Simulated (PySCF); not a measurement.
# C2H5NO (N-methylformamide): B3LYP/cc-pVDZ

What is the energy change on altering one bond length of C2H5NO (N-methylformamide) at B3LYP/cc-pVDZ? The job is set up through a Python script.

Program for the calculation: PySCF 2.14.0.

3 further runs of the same task are left out: 3 set aside as unsound or not needed.

## 1. The structure to begin with

C2H5NO: 9 atoms, total charge 0, spin state singlet. As SMILES, `CNC=O`. The coordinates come from a PBE0-D4/def2-TZVP relaxation. This is one conformer, not always the lowest.

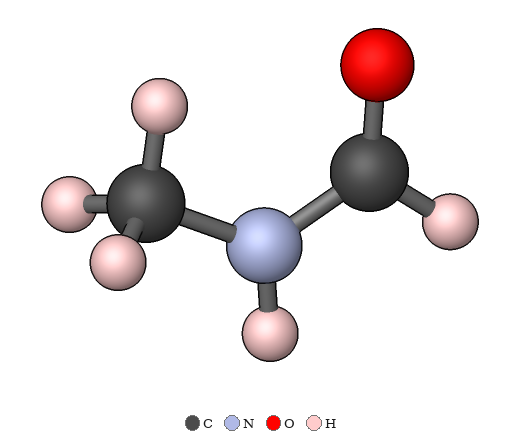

Viewed from a chosen angle; carbon dark grey, nitrogen light blue, oxygen red, hydrogen pink.

## 2. A single-point energy at B3LYP/cc-pVDZ

The input, input.py:

```python
from pyscf import gto, dft

system = gto.Mole()
system.atom = '''
C     -0.320000     0.595900    -0.882400
N     -0.338700    -0.404500     0.154300
C      0.657300    -0.546900     1.055200
O      1.660900     0.125800     1.103700
H     -0.361800     0.139400    -1.874400
H     -1.155500     1.292800    -0.777800
H      0.613100     1.148900    -0.787900
H     -1.123200    -1.028900     0.223800
H      0.456500    -1.368700     1.768300
'''
system.basis = 'cc-pvdz'
system.max_memory = 1860
system.verbose = 3
system.spin = 0
system.build()

mf = dft.RKS(system)
mf.xc = 'b3lyp'
mf.grids.level = 5
mf.conv_tol = 1e-10
mf.kernel()
if not mf.converged:
    mf = mf.newton().run(mf.mo_coeff, mf.mo_occ)

e_tot = mf.e_tot
print('E = %.10f Eh' % e_tot)
```

Launch:

```
$ OMP_NUM_THREADS=1 python input.py
```

Log:

```text
converged SCF energy = -209.212116253541
E = -209.2121162535 Eh
```

Wall time 19 s (1 thread of Arm Neoverse V1, shared host); peak memory 0.4 GiB.

## 3. The distorted shape, same level

The input, run.py:

```python
from pyscf import gto, dft

mol = gto.M(
    atom='''
C   -1.116768   0.709815  -1.603091
N   -1.135468  -0.290585  -0.566391
C    0.657300  -0.546900   1.055200
O    1.660900   0.125800   1.103700
H   -1.158568   0.253315  -2.595091
H   -1.952268   1.406715  -1.498491
H   -0.183668   1.262815  -1.508591
H   -1.919968  -0.914985  -0.496891
H    0.456500  -1.368700   1.768300
''',
    verbose=4,
    charge=0,
    max_memory=1860,
    basis='cc-pvdz',
)

mf = dft.RKS(mol, xc='b3lyp')
mf.grids.level = 5
mf.conv_tol = 1e-10
mf.kernel()
if not mf.converged:
    mf = mf.newton().run(mf.mo_coeff, mf.mo_occ)

energy = mf.e_tot
print(f'total energy: {energy:.8f} hartree')
```

Launch:

```
$ OMP_NUM_THREADS=1 python run.py
```

Log:

```text
PySCF version 2.14.0

[INPUT] num. atoms = 9
[INPUT] num. electrons = 32
[INPUT] charge = 0
[INPUT] spin (= nelec alpha-beta = 2S) = 0
[INPUT] symmetry False subgroup None
[INPUT] Mole.unit = angstrom
[INPUT] Symbol           X                Y                Z      unit          X                Y                Z       unit  Magmom
[INPUT]  1 C     -1.116768000000   0.709815000000  -1.603091000000 AA   -2.110385664678   1.341355949108  -3.029402942755 Bohr   0.0
[INPUT]  2 N     -1.135468000000  -0.290585000000  -0.566391000000 AA   -2.145723543208  -0.549126065907  -1.070323869419 Bohr   0.0
[INPUT]  3 C      0.657300000000  -0.546900000000   1.055200000000 AA    1.242116981677  -1.033491217525   1.994039006641 Bohr   0.0
[INPUT]  4 O      1.660900000000   0.125800000000   1.103700000000 AA    3.138646120290   0.237727546470   2.085690723682 Bohr   0.0
[INPUT]  5 H     -1.158568000000   0.253315000000  -2.595091000000 AA   -2.189376216685   0.478695973244  -4.904011258324 Bohr   0.0
[INPUT]  6 H     -1.952268000000   1.406715000000  -1.498491000000 AA   -3.689251841752   2.658306085318  -2.831737590126 Bohr   0.0
[INPUT]  7 H     -0.183668000000   1.262815000000  -1.508591000000 AA   -0.347082217847   2.386374495993  -2.850823823984 Bohr   0.0
[INPUT]  8 H     -1.919968000000  -0.914985000000  -0.496891000000 AA   -3.628213687929  -1.729071058085  -0.938987903761 Bohr   0.0
[INPUT]  9 H      0.456500000000  -1.368700000000   1.768300000000 AA    0.862659975864  -2.586468146692   3.341602706068 Bohr   0.0

nuclear repulsion = 102.447569564975
number of shells = 35
number of NR pGTOs = 139
number of NR cGTOs = 81
basis = cc-pvdz
ecp = {}

******** <class 'pyscf.dft.rks.RKS'> ********
method = RKS
initial guess = minao
damping factor = 0
level_shift factor = 0
DIIS = <class 'pyscf.scf.diis.CDIIS'>
diis_start_cycle = 1
diis_space = 8
diis_damp = 0
SCF conv_tol = 1e-10
SCF conv_tol_grad = None
SCF max_cycles = 50
direct_scf = True
direct_scf_tol = 1e-13
XC library pyscf.dft.libxc version 7.0.0
    S. Lehtola, C. Steigemann, M. J.T. Oliveira, and M. A.L. Marques.,  SoftwareX 7, 1–5 (2018)
XC functionals = b3lyp
    P. J. Stephens, F. J. Devlin, C. F. Chabalowski, and M. J. Frisch.,  J. Phys. Chem. 98, 11623 (1994)
radial grids:
    Treutler-Ahlrichs [JCP 102, 346 (1995); DOI:10.1063/1.469408] (M4) radial grids

becke partition: Becke, JCP 88, 2547 (1988); DOI:10.1063/1.454033
pruning grids: <function nwchem_prune>
grids dens level: 5
symmetrized grids: False
atomic radii adjust function: <function treutler_atomic_radii_adjust>
small_rho_cutoff = 0
Set gradient conv threshold to 1e-05
Initial guess from minao.
tot grids = 288752
init E= -209.139625943616
  HOMO = -0.241205793780889  LUMO = -0.145956486436043  gap/eV = 2.59187
cycle= 1 E= -208.79042387755  delta_E= 0.349  |g|= 0.942  |ddm|= 2.71
  HOMO = -0.138367371321027  LUMO = -0.0466747297442782  gap/eV = 2.49508
cycle= 2 E= -205.369589852179  delta_E= 3.42  |g|=  2.7  |ddm|= 3.38
  HOMO = -0.230926538545351  LUMO = -0.0478717274536566  gap/eV = 4.98118
cycle= 3 E= -208.37675524096  delta_E= -3.01  |g|= 1.64  |ddm|= 3.44
  HOMO = -0.150305195339492  LUMO = -0.0808813086099707  gap/eV = 1.88912
cycle= 4 E= -209.022760116501  delta_E= -0.646  |g|= 0.18  |ddm|= 1.19
  HOMO = -0.180260422219946  LUMO = -0.122111572435777  gap/eV = 1.58231
cycle= 5 E= -209.033487924544  delta_E= -0.0107  |g|= 0.0893  |ddm|= 0.325
  HOMO = -0.171188869726389  LUMO = -0.101158351773716  gap/eV = 1.90563
cycle= 6 E= -209.035680963474  delta_E= -0.00219  |g|= 0.0274  |ddm|= 0.091
  HOMO = -0.173797395314818  LUMO = -0.10183101837056  gap/eV = 1.95830
cycle= 7 E= -209.03590206417  delta_E= -0.000221  |g|= 0.0083  |ddm|= 0.0235
  HOMO = -0.174417348590612  LUMO = -0.101582924876308  gap/eV = 1.98193
cycle= 8 E= -209.035928983004  delta_E= -2.69e-05  |g|= 0.00143  |ddm|= 0.0134
  HOMO = -0.174452490688616  LUMO = -0.101495745255912  gap/eV = 1.98525
cycle= 9 E= -209.035929877882  delta_E= -8.95e-07  |g|= 0.000184  |ddm|= 0.00266
  HOMO = -0.174479437918585  LUMO = -0.101499109227872  gap/eV = 1.98590
cycle= 10 E= -209.03592990276  delta_E= -2.49e-08  |g|= 0.000224  |ddm|= 0.000944
  HOMO = -0.174471584021962  LUMO = -0.101500873978499  gap/eV = 1.98563
cycle= 11 E= -209.035929916743  delta_E= -1.4e-08  |g|= 0.000101  |ddm|= 0.000166
  HOMO = -0.174467167813978  LUMO = -0.101503757297865  gap/eV = 1.98544
cycle= 12 E= -209.035929920929  delta_E= -4.19e-09  |g|= 2.6e-05  |ddm|= 0.000159
  HOMO = -0.174465345538164  LUMO = -0.101503591244915  gap/eV = 1.98539
cycle= 13 E= -209.035929921304  delta_E= -3.76e-10  |g|= 6.99e-06  |ddm|= 9.82e-05
  HOMO = -0.174466081187285  LUMO = -0.10150370210912  gap/eV = 1.98541
cycle= 14 E= -209.035929921321  delta_E= -1.65e-11  |g|= 9.33e-07  |ddm|= 7.81e-06
  HOMO = -0.174466040991367  LUMO = -0.101503436747255  gap/eV = 1.98541
Extra cycle  E= -209.03592992132  delta_E= 5.12e-13  |g|= 2.03e-06  |ddm|= 3.18e-06
converged SCF energy = -209.03592992132
total energy: -209.03592992 hartree
```

It took 22 s on 1 thread of Arm Neoverse V1, shared host; peak memory 0.4 GiB.

## 4. Outcome

Level: B3LYP/cc-pVDZ.

| quantity | value |
| --- | --- |
| first shape: total energy | -209.21212 Eh |
| first shape: dipole moment | 3.72 D |
| first shape: HOMO energy | -6.83 eV |
| first shape: LUMO energy | 0.92 eV |
| first shape: HOMO–LUMO gap | 7.75 eV |
| distorted shape: total energy | -209.03593 Eh |
| distorted shape: dipole moment | 2.04 D |
| distorted shape: HOMO energy | -4.75 eV |
| distorted shape: LUMO energy | -2.76 eV |
| distorted shape: HOMO–LUMO gap | 1.99 eV |
| energy change with the N2–C3 bond stretched from 1.351 to 2.431 Å | 4.794 eV |

What this shows: One bond (distorted shape) is far stretched, which a spin-restricted single reference describes badly; a broken-symmetry solution may lie lower. With the N2–C3 bond stretched from 1.351 to 2.431 Å the energy rises by 4.79 eV (111 kcal/mol). The first shape isn't relaxed at this level, so the change isn't measured from a minimum. A restricted reference can't describe the breaking bond well at this length. Mulliken charges (distorted shape) run from -0.36 on N2 to +0.15 on C3.
